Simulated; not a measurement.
# The vacancy V_K in KBr (Fm-3m) at charge −1

How does the lattice of KBr (Fm-3m) respond to V_K at charge −1, and which states lie at the filling edge? The model is a cell of 54 host atoms with 1 K taken out.

Main program and level: unnamed code; plane-wave PAW DFT, PBEsol; relaxation and single points of a defect supercell at fixed charge in a uniform background.

## (1) The structure

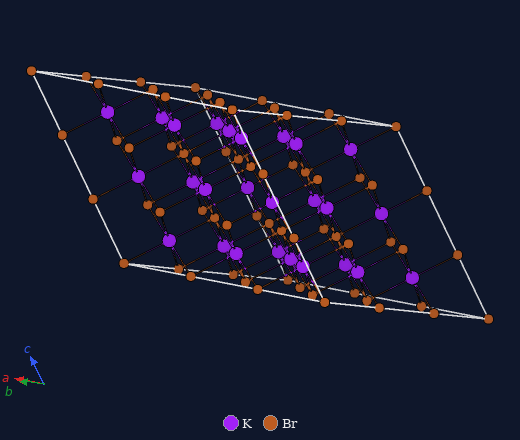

Start, viewed from a free direction; potassium purple, bromine orange. Bonds to atoms that aren't drawn are left out. Some periodic images of atoms are drawn too.

The cell holds 53 atoms: 26 K and 27 Br. Cell: a = 13.895 Å, b = 13.895 Å, c = 13.895 Å, α = 60.0°, β = 60.0°, γ = 60.0°. It derives from KBr (space group Fm-3m). Nearest the centre at fractional (0.667, 0.667, 0.333): Br28 at 3.27 Å, Br44 at 3.27 Å, Br32 at 3.27 Å, Br34 at 3.27 Å, Br46 at 3.27 Å, Br50 at 3.27 Å, K15 at 4.63 Å, K39 at 4.63 Å. The cell carries charge −1.

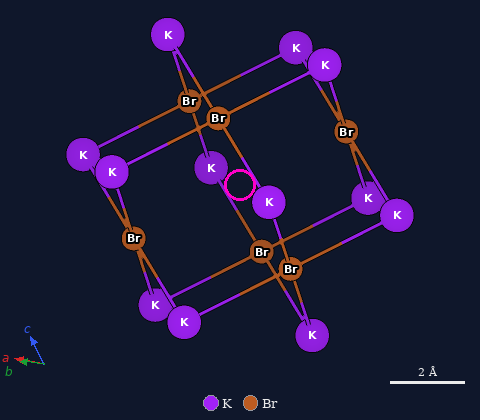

The atoms within 5 Å of the centre. A ring marks the centre wherever it is empty.

Screening for the image-charge correction: ε∞ = 2.62, ε0 = 5.31, from a response run on this crystal (DFPT, PBEsol) at that run's own cell.

The cell's shortest repeat is 13.9 Å.

## (2) Relaxing the atoms, PBEsol

Each atom starts 0.05 Å or so off its site in a random direction: a symmetric start keeps its symmetry, and would miss off-centre moves and Jahn–Teller distortions. Forces are taken at one point at (¼, ¼, ¼). The cell holds 1 electron more than the neutral one, with a uniform background that keeps it neutral on the whole.

Contents of qm1.relax/input.yaml:

```yaml
crystal:
  lattice:
    - [0.0, 9.82489774, 9.82489774]
    - [9.82489774, 0.0, 9.82489774]
    - [9.82489774, 9.82489774, 0.0]
  atoms:
    - { symbol: K, position: [0.0, 0.0, 0.0] }
    - { symbol: Br, position: [0.16666667, 0.16666667, 0.16666667] }
    - { symbol: K, position: [0.0, 0.0, 0.33333333] }
    - { symbol: Br, position: [0.16666667, 0.16666667, 0.5] }
    - { symbol: K, position: [0.0, 0.0, 0.66666667] }
    - { symbol: Br, position: [0.16666667, 0.16666667, 0.83333333] }
    - { symbol: K, position: [0.0, 0.33333333, 0.0] }
    - { symbol: Br, position: [0.16666667, 0.5, 0.16666667] }
    - { symbol: K, position: [0.0, 0.33333333, 0.33333333] }
    - { symbol: Br, position: [0.16666667, 0.5, 0.5] }
    - { symbol: K, position: [0.0, 0.33333333, 0.66666667] }
    - { symbol: Br, position: [0.16666667, 0.5, 0.83333333] }
    - { symbol: K, position: [0.0, 0.66666667, 0.0] }
    - { symbol: Br, position: [0.16666667, 0.83333333, 0.16666667] }
    - { symbol: K, position: [0.0, 0.66666667, 0.33333333] }
    - { symbol: Br, position: [0.16666667, 0.83333333, 0.5] }
    - { symbol: K, position: [0.0, 0.66666667, 0.66666667] }
    - { symbol: Br, position: [0.16666667, 0.83333333, 0.83333333] }
    - { symbol: K, position: [0.33333333, 0.0, 0.0] }
    - { symbol: Br, position: [0.5, 0.16666667, 0.16666667] }
    - { symbol: K, position: [0.33333333, 0.0, 0.33333333] }
    - { symbol: Br, position: [0.5, 0.16666667, 0.5] }
    - { symbol: K, position: [0.33333333, 0.0, 0.66666667] }
    - { symbol: Br, position: [0.5, 0.16666667, 0.83333333] }
    - { symbol: K, position: [0.33333333, 0.33333333, 0.0] }
    - { symbol: Br, position: [0.5, 0.5, 0.16666667] }
    - { symbol: K, position: [0.33333333, 0.33333333, 0.33333333] }
    - { symbol: Br, position: [0.5, 0.5, 0.5] }
    - { symbol: K, position: [0.33333333, 0.33333333, 0.66666667] }
    - { symbol: Br, position: [0.5, 0.5, 0.83333333] }
    - { symbol: K, position: [0.33333333, 0.66666667, 0.0] }
    - { symbol: Br, position: [0.5, 0.83333333, 0.16666667] }
    - { symbol: K, position: [0.33333333, 0.66666667, 0.33333333] }
    - { symbol: Br, position: [0.5, 0.83333333, 0.5] }
    - { symbol: K, position: [0.33333333, 0.66666667, 0.66666667] }
    - { symbol: Br, position: [0.5, 0.83333333, 0.83333333] }
    - { symbol: K, position: [0.66666667, 0.0, 0.0] }
    - { symbol: Br, position: [0.83333333, 0.16666667, 0.16666667] }
    - { symbol: K, position: [0.66666667, 0.0, 0.33333333] }
    - { symbol: Br, position: [0.83333333, 0.16666667, 0.5] }
    - { symbol: K, position: [0.66666667, 0.0, 0.66666667] }
    - { symbol: Br, position: [0.83333333, 0.16666667, 0.83333333] }
    - { symbol: K, position: [0.66666667, 0.33333333, 0.0] }
    - { symbol: Br, position: [0.83333333, 0.5, 0.16666667] }
    - { symbol: K, position: [0.66666667, 0.33333333, 0.33333333] }
    - { symbol: Br, position: [0.83333333, 0.5, 0.5] }
    - { symbol: K, position: [0.66666667, 0.33333333, 0.66666667] }
    - { symbol: Br, position: [0.83333333, 0.5, 0.83333333] }
    - { symbol: K, position: [0.66666667, 0.66666667, 0.0] }
    - { symbol: Br, position: [0.83333333, 0.83333333, 0.16666667] }
    - { symbol: Br, position: [0.83333333, 0.83333333, 0.5] }
    - { symbol: K, position: [0.66666667, 0.66666667, 0.66666667] }
    - { symbol: Br, position: [0.83333333, 0.83333333, 0.83333333] }
  host:
    repeats: [3, 3, 3]
    atoms:
      - { symbol: K, position: [0.0, 0.0, 0.0] }
      - { symbol: Br, position: [0.5, 0.5, 0.5] }
total_charge: -1
basis:
  ecutwfc: 420
  xc_grid: 2
hamiltonian:
  xc: pbesol
  pseudopotentials: { kind: paw, paw: { folder: soft_1 }, xc_functional: pbe }
kpoints:
  mp_grid: { grid: [1, 1, 1], shift: [0.25, 0.25, 0.25] }
scf:
  occupations: { method: fixed }
  max_iter: 80
output:
  forces: true
  charged_corrections:
    epsilon: 2.62
    static_epsilon: 5.31
    defect_position: [0.666667, 0.666667, 0.333333]
relax:
  f_tol: 0.02
  max_steps: 80
  random_displacement: { amplitude: 0.05, seed: 7894 }
checkpoint:
  write: "../qm1.relax.run"
  compress: false
  write_wavefunctions: true
  write_every: 100000
```

Command:

```bash
dft run input.yaml --threads 8 --pin off --max-ram 15073MiB --backend cpu --events-out ev --progress --plain --runs-dir out
```

Numbers of over 12 decimals in the logs are rounded to 6 here.

The log of the run:

```text
[... repeated set-up lines and file paths are left out, and long positions are rounded to six places ...]
Engine: dft, aarch64-unknown-linux-gnu
Pseudopotentials: kind: paw
Pseudopotential: K, paw, valence charge 9, recommended cutoff 420 eV (normal), soft_1/K.paw
Pseudopotential: Br, paw, valence charge 7, recommended cutoff 420 eV (normal), soft_1/Br.paw
Functional definition: PBEsol
  exchange = pbesol_x
  correlation = pbesol_c
Crystal: 53 atoms, lattice volume = 1896.768 Å³
Basis set: ecut = 420 eV, 37117 PW (Γ), exchange–correlation on 192×192×192 points (8 copies of the dense FFT grid, shifted against one another)
Bands: 265, of which v1, the nominal top of the filled ones, is band 212 counted from 1 (211 counted from 0)
Symmetry: 1 space group operations
k-points: 1
Non-local potential: K, projectors of the file, l = 0: 3, l = 1: 2, l = 2: 2
Non-local potential: Br, projectors of the file, l = 0: 2, l = 1: 2, l = 2: 2
PAW form: soft (Blöchl's): semilocal exchange-correlation on the pseudo side does not see the compensation charge
PAW frozen core: K, regenerated for the run's functional, and the local potential with it (the file was generated under x = pbe(κ = 0.804, μ = 0.219515), c = pbe(β = 0.066725))
PAW frozen core: Br, regenerated for the run's functional, and the local potential with it (the file was generated under x = pbe(κ = 0.804, μ = 0.219515), c = pbe(β = 0.066725))
PAW one-centre angular grid: K, 110 points (default); XC on 64 Gauss nodes
PAW one-centre angular grid: Br, 110 points (default); XC on 64 Gauss nodes
Initial density: superposition of atomic densities (chi_scale 0.1, normalization cell, long waves kept (reshape's long-wave potential 0.20 eV rms))
Initial wavefunctions: pseudopotential atomic-orbital guess
Functional: x = pbesol(κ = 0.804, μ = 0.123457), c = pbesol(β = 0.046)
SCF iter   1: F=—  HF=-113406.788575 eV  |F-HF|=—  |Δ(HF+E_count)|=         —  Δρ=3.45e-2  dr2=4.07e1  ethr=3.10e-3  ⟨swp⟩=7.0  Hψ=762  notcnv=0  defer=51
preconditioner: auto → Resta (q_TF=auto, 2.125 Å⁻¹)  ε∞=2.4  [insulator: Δε(μ)=2.888 eV  Ē_g=14.135 eV  n_scr=330 (ndim 8)  ℏωp=16.4 eV  f_vac=0.008  ε∞_Penn≈2.4]
SCF iter   2: F=—  HF=-113391.203426 eV  |F-HF|=—  |Δ(HF+E_count)|=    1.56e1  Δρ=1.03e-2  dr2=4.49e0  ethr=3.10e-3  ⟨swp⟩=3.0  Hψ=501  notcnv=0  defer=51
SCF iter   3: F=—  HF=-113389.506345 eV  |F-HF|=—  |Δ(HF+E_count)|=    1.70e0  Δρ=4.30e-3  dr2=4.80e-1  ethr=1.06e-3  ⟨swp⟩=2.0  Hψ=431  notcnv=0  defer=51
SCF iter   4: F=—  HF=-113389.552630 eV  |F-HF|=—  |Δ(HF+E_count)|=   4.63e-2  Δρ=7.92e-4  dr2=2.66e-2  ethr=1.13e-4  ⟨swp⟩=2.0  Hψ=300  notcnv=0  defer=51
SCF iter   5: F=—  HF=-113389.565547 eV  |F-HF|=—  |Δ(HF+E_count)|=   1.29e-2  Δρ=2.89e-4  dr2=2.27e-3  ethr=6.28e-6  ⟨swp⟩=4.0  Hψ=386  notcnv=0  defer=51
SCF iter   6: F=—  HF=-113389.569069 eV  |F-HF|=—  |Δ(HF+E_count)|=   3.52e-3  Δρ=8.92e-5  dr2=1.75e-4  ethr=5.35e-7  ⟨swp⟩=2.0  Hψ=453  notcnv=0  defer=51
SCF iter   7: F=-113389.569171 eV  HF=-113389.569158 eV  |F-HF|=1.31e-5  |Δ(HF+E_count)|=   8.91e-5  Δρ=2.35e-5  dr2=9.41e-6  ethr=2.36e-9  ⟨swp⟩=3.0  Hψ=999  notcnv=0
SCF 1 converged in 7 iterations: F = -113389.569171 eV  dr2 = 9.41e-6
  greatest PAW one-centre occupation: 0.987 electrons in one spin orbital (limit 2), on the K atom at site 22 (counted from 0), in its partial waves of l = 0
relax step   1: F+E_penalty+E_count = -113389.56917097 eV  Δ(F+E_penalty+E_count) = +0.000e0 eV  max|allowed force component| = 3.045e-1 eV/Å  Δτ_max = 0.0000 Å  (7 SCF iters, dr2 threshold 1.00e-5 eV, accepted)
[... the SCF cycles and remarks between the steps are left out from here to the last step ...]
relax step   2: F+E_penalty+E_count = -113389.86982240 eV  Δ(F+E_penalty+E_count) = -3.007e-1 eV  max|allowed force component| = 1.004e-1 eV/Å  Δτ_max = 0.1364 Å  (5 SCF iters, dr2 threshold 5.79e-6 eV, accepted)
relax step   3: F+E_penalty+E_count = -113389.90537705 eV  Δ(F+E_penalty+E_count) = -3.555e-2 eV  max|allowed force component| = 6.375e-3 eV/Å  Δτ_max = 0.0580 Å  (6 SCF iters, dr2 threshold 6.30e-7 eV, accepted)
iter 1 solved again at ethr=3.61e-11 eV; its pass at ethr=3.10e-3 eV (dr2=1.53e-7 eV) is discarded
SCF iter   1: F=—  HF=-113389.905418 eV  |F-HF|=—  |Δ(HF+E_count)|=         —  Δρ=2.30e-6  dr2=1.53e-7  ethr=3.61e-11  ⟨swp⟩=1.0  Hψ=645  notcnv=0  defer=51
SCF iter   2: F=-113389.905377 eV  HF=-113389.905377 eV  |F-HF|=4.09e-8  |Δ(HF+E_count)|=   4.07e-5  Δρ=9.06e-7  dr2=2.81e-8  ethr=2.36e-11  ⟨swp⟩=2.0  Hψ=854  notcnv=0
SCF 4 converged in 2 iterations: F = -113389.905377 eV  dr2 = 2.81e-8
relax step   4: F+E_penalty+E_count = -113389.90537711 eV  Δ(F+E_penalty+E_count) = -5.358e-8 eV  max|allowed force component| = 6.381e-3 eV/Å  Δτ_max = 0.0000 Å  (2 SCF iters, accepted)
NSCF: frozen V_eff on 1 k-points
the search or the solves at the SCF's close seem to have found levels that the self-consistency loop had missed (the run counts 1). By its estimate they hold under 1e-12 electrons; where the run keeps them, the occupations were computed again with them
SCF converged after 2 iterations
Free energy (F): -113389.905377 eV
Harris-Foulkes:  -113389.905377 eV  (|F-HF|=4.09e-8)
Internal energy: -113389.905377 eV  (E = F + TS)
E sigma→0 (E₀):  -113389.905377 eV
Fermi energy:    1.088020 eV
--- Per-component energies (eV) ---
  E_band       = -3506.922775
  E_kinetic    = 10205.513449
  E_local      = -21941.254742  (includes V_loc(G=0)·N_el)
  E_nonlocal   = 1753.546005
  E_hartree    = 7320.980660
  E_xc         = -8765.874432
  E_vxc        = -7245.679617  (∫ρ·V_xc dr)
  E_paw        = -81073.912256  (= ΣΔE_a)
  E_vpaw       = -921.006730  (= ΣTr[D̂ρ^β])
  E_aug_tail   = -0.000145  (compensation charges beyond the density's cutoff)
  E_ewald      = -20894.200247
  E_core_change = 5.296332  (= ΣΔE_core)
  E_smearing   = -0.000000  (= −TS)
  E_closure    = -0.000000  (closes the sum)
  E_deformation_potential = -9.394226  (in the stress; not in F)
  Σ components = -113389.905377   (vs F -113389.905377, Δ=0.00e0)
--- Forces (eV/Å), atoms counted from 1 ---
  atom   1  K      0.00027250    -0.00073991     0.00131474
  atom   2  Br     0.00045987    -0.00055258     0.00237527
  [... 10 atoms left out ...]
  atom  13  K      0.00037637    -0.00019527    -0.00276417
  [... 1 atom left out ...]
  atom  15  K     -0.00020208     0.00012765    -0.00294919
  [... 12 atoms left out ...]
  atom  28  Br     0.00065780     0.00126648    -0.00203991
  [... 3 atoms left out ...]
  atom  32  Br    -0.00005195    -0.00343334     0.00224898
  [... 1 atom left out ...]
  atom  34  Br     0.00638115     0.00052053    -0.00039026
  [... 9 atoms left out ...]
  atom  44  Br    -0.00408925    -0.00025156    -0.00267327
  [... 1 atom left out ...]
  atom  46  Br    -0.00013838     0.00468840     0.00332688
  atom  47  K      0.00222817    -0.00172377    -0.00056198
  [... 2 atoms left out ...]
  atom  50  Br    -0.00110869     0.00059163     0.00400560
  [... 1 atom left out ...]
  atom  52  K     -0.00283516    -0.00105037    -0.00116143
  [... 1 atom left out ...]
  max |Σ_I F_I| component: 4.30e-5 eV/Å
--- Charged-cell corrections in eV (Makov–Payne, q = -1.000 e, ε = 5.310) ---
  F (periodic)     = -113389.905377  (uncorrected; the corrections below are reported, never added to it)
  E_corr1          = +0.316370  (monopole, q²α_M/2εL)
  F Makov-Payne    = -113389.589007  (F + E_corr1; no measured alignment; for a localised charge, not one spread in a band: unchecked)
  no potential alignment in this run, which stands beside a crystal: run the host's input off dft write-host-input, and read the two finished runs by dft place-levels (neither reads a slab, a wire or a sheet, whose cell leaves a vacuum)
--- Band table (eV) ---
  k-point 0: bands = ["-26.6832", "-26.6830", "-26.6813", "-26.6811", [... 257 left out ...] "8.8482", "8.8547", "8.8552", "8.9992"]
--- Relaxed structure (4 steps of the walk, 4 accepted, 0 SCFs on fresh bases) ---
  F+E_penalty+E_count = -113389.90537711 eV   max|allowed force component| = 6.381e-3 eV/Å
  atoms:
    - { symbol: K, position: [0.000935, 0.001241, -0.001297] }
    - { symbol: Br, position: [0.166627, 0.166711, 0.167659] }
    [... 10 atoms left out ...]
    - { symbol: K, position: [-0.005630, 0.667174, 0.005319] }
    [... 1 atom left out ...]
    - { symbol: K, position: [-0.006209, 0.667100, 0.333055] }
    [... 12 atoms left out ...]
    - { symbol: Br, position: [0.491808, 0.492219, 0.507640] }
    [... 3 atoms left out ...]
    - { symbol: Br, position: [0.491962, 0.841211, 0.158599] }
    [... 1 atom left out ...]
    - { symbol: Br, position: [0.492300, 0.841433, 0.507321] }
    [... 9 atoms left out ...]
    - { symbol: Br, position: [0.841526, 0.492529, 0.158419] }
    [... 1 atom left out ...]
    - { symbol: Br, position: [0.840949, 0.492293, 0.507795] }
    - { symbol: K, position: [0.666564, 0.339331, 0.660597] }
    [... 2 atoms left out ...]
    - { symbol: Br, position: [0.840838, 0.841726, 0.158500] }
    [... 1 atom left out ...]
    - { symbol: K, position: [0.666575, 0.667133, 0.660617] }
    [... 1 atom left out ...]
```

The job ended after 40 s (8 threads of Arm Neoverse V2, shared host; peak memory 2.9 GiB).

Relaxation path:

| step | energy less that of the first step (eV) | largest force component (eV/Å) |
| --- | --- | --- |
| 1 | 0.0000 | 0.3045 |
| 2 | -0.3007 | 0.1004 |
| 3 | -0.3362 | 0.0064 |
| 4 | -0.3362 | 0.0064 |

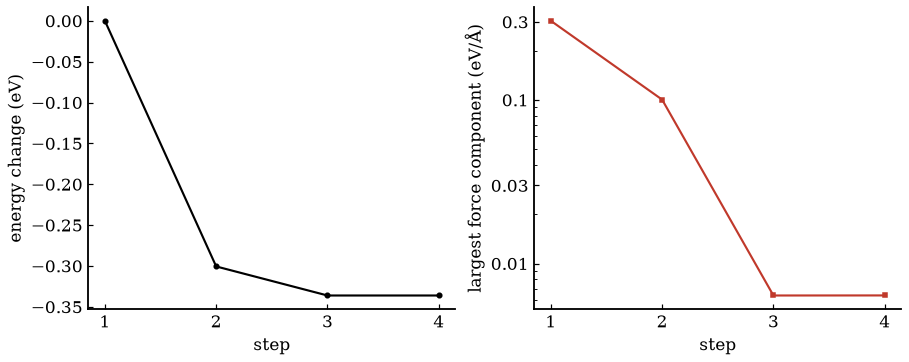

Energy and largest force along the relaxation.

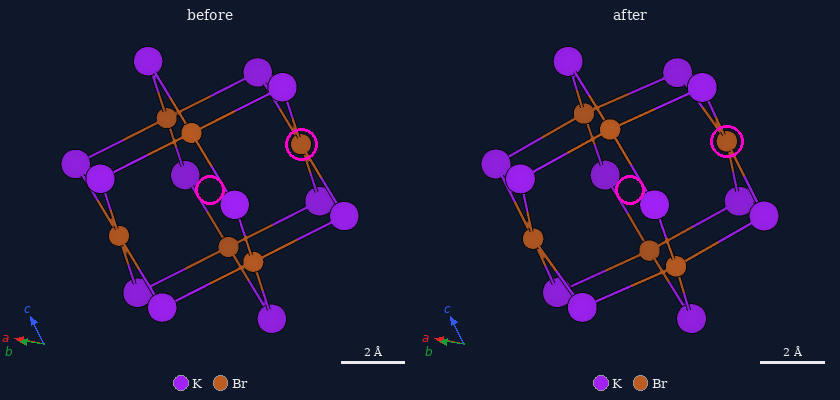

Before and after: the atoms that start within 5 Å of the centre. Br28, which moves most, is ringed if it is among them. A ring with no atom in it marks the empty centre.

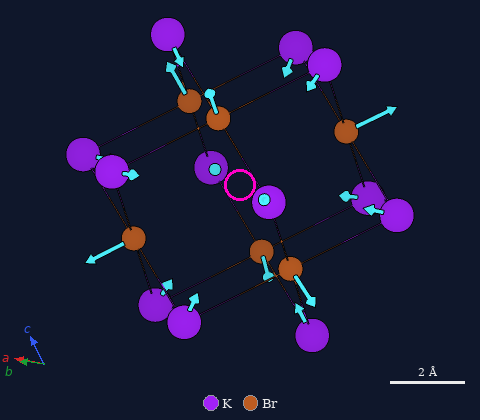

Displacements in the relaxation from the typed sites near the centre, exaggerated, the mean shift taken out; the longest in the cell stands for 0.16 Å. A ring marks the centre wherever it is empty.

The atoms that moved most (Å, from the sites as typed, ahead of the random displacement, the mean shift of all atoms taken out):

| atom | dx | dy | dz | length |
| --- | --- | --- | --- | --- |
| Br28 | -0.002 | -0.002 | -0.159 | 0.159 |
| Br46 | 0.001 | 0.155 | -0.003 | 0.155 |
| Br44 | -0.155 | 0.003 | 0.005 | 0.155 |
| Br32 | -0.002 | -0.154 | -0.004 | 0.154 |
| Br50 | 0.002 | -0.003 | 0.154 | 0.154 |
| Br34 | 0.151 | 0.000 | 0.001 | 0.151 |
| K15 | 0.001 | -0.060 | -0.059 | 0.084 |
| K45 | 0.058 | 0.000 | 0.060 | 0.083 |

The largest force component ends at 0.0064 eV/Å, within the tolerance of 0.02 eV/Å. The energy fell by 0.34 eV, counted from the randomly displaced start.

Neighbours of the ideal centre at the end:

| atom | distance (Å) |
| --- | --- |
| Br46 | 3.426 |
| Br34 | 3.426 |
| Br44 | 3.429 |
| Br50 | 3.431 |
| Br28 | 3.432 |
| Br32 | 3.433 |
| K45 | 4.546 |
| K15 | 4.546 |
| K47 | 4.548 |
| K35 | 4.548 |
| K52 | 4.550 |
| K21 | 4.552 |
| K9 | 4.553 |
| K49 | 4.554 |
| K13 | 4.555 |
| K33 | 4.556 |

(Part 1 of 2 ends here.)

[Logs are printed without paths, hosts, clocks, repeated set-up lines and the standing remarks that a program may print on its own settings, such as how far it seeks lower states.]

[Hosts, paths, dates, database ids (printed as entryN), source tags and the programs' standing remarks are cut or masked in the printed files.]

[A defect's name tells the site on which it was built; relaxed atoms can leave that site.]

[For some hosts the program warned that the k-mesh of the response run may be too coarse for force constants and the static dielectric constant; such warnings are not shown here.]
